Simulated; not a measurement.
## Single-point calculation of C3H4N (charge +1)

- system: C3H4N, charge +1
- method: RKS r2SCAN-D4/def2-TZVPP

The geometry comes from this level: PBE0-D4/def2-TZVP.

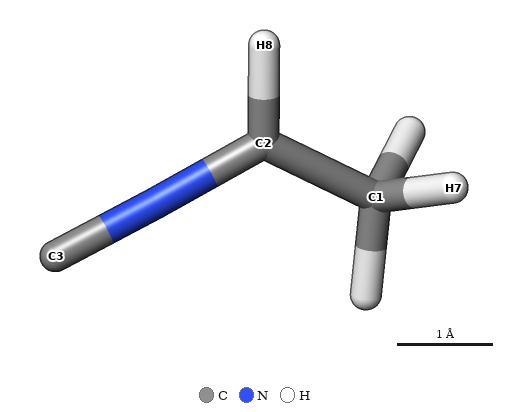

**Figure 1.** The structure (stick view, seen at a tilt; atoms are numbered from 1 in the order of the input). Bond lengths as drawn: C–C 1.43 Å, C–H 1.09 to 1.11 Å and C–N 1.20 to 1.30 Å.

Input file:
```yaml
crystal:
  periodic: [false, false, false]
  atoms:
    - {symbol: C, position_ang: [-0.956546, 0.315808, -0.686682]}
    - {symbol: C, position_ang: [0.105533, 0.780176, 0.156615]}
    - {symbol: C, position_ang: [1.793409, -0.704135, 1.253141]}
    - {symbol: N, position_ang: [0.976222, -0.004706, 0.721195]}
    - {symbol: H, position_ang: [-0.996495, -0.760361, -0.827843]}
    - {symbol: H, position_ang: [-1.901495, 0.724344, -0.281560]}
    - {symbol: H, position_ang: [-0.876359, 0.863397, -1.645056]}
    - {symbol: H, position_ang: [0.225716, 1.848278, 0.361643]}
basis:
  gaussian: {orbitals: def2-TZVPP}
total_charge: 1
hamiltonian: {xc: r2scan, dispersion: d4}
```

Run on 2 threads of Arm Neoverse V2, 23 GiB of memory available, shared host.

Launched with:
```bash
dft run in.yaml --threads 2 --pin off --events-out ev --progress --plain --max-ram 4352MiB
```

The program's output:
```
Functional definition: r2SCAN
  name "r2SCAN"
  cite "Furness, Kaplan, Ning, Perdew & Sun, J. Phys. Chem. Lett. 11, 8208 (2020) doi:10.1021/acs.jpclett.0c02405"
  cite "Furness, Kaplan, Ning, Perdew & Sun, J. Phys. Chem. Lett. 11, 9248 (2020) doi:10.1021/acs.jpclett.0c03077"
  parent r2scan
  parameter k0 = 0.174
  parameter k1 = 0.065
  parameter a1 = 4.9479
  exchange = r2scan_x(k0 = k0, k1 = k1, a1 = a1)
  correlation = r2scan_c
931 factors; their error is unknown
mean field evaluation 1: about -4640.5703 eV, gradient 8.2e1 eV
mean field evaluation 2: about -4611.0368 eV, gradient 1.4e2 eV
mean field evaluation 4: about -4652.7313 eV, gradient 2.1e1 eV
mean field evaluation 8: about -4653.9034 eV, gradient 3.0e-1 eV
mean field evaluation 16: about -4653.8904 eV, gradient 1.5e-4 eV
mean field -4653.89037543 eV, -171.0273167768 hartree, gradient 4.5e-5 eV, S^2 0.000000; 0 other end points of the search recorded, 0 dependent functions left out
reference -4653.89038619 eV, -171.0273171724 hartree; 14, 14 occupied and 166, 166 virtual orbitals, 931 factors
Total energy: -4653.91468586 eV, -171.0282101688 hartree
```

Results in brief:

- outcome: converged
- total energy: −4653.9147 eV
- mean-field energy: −4653.8904 eV
- dispersion energy: −0.0243 eV
- SCF solution under orbital rotations: stable
- wall time: 2.7 s (CPU time 5 s)
- peak memory: 0.18 GiB
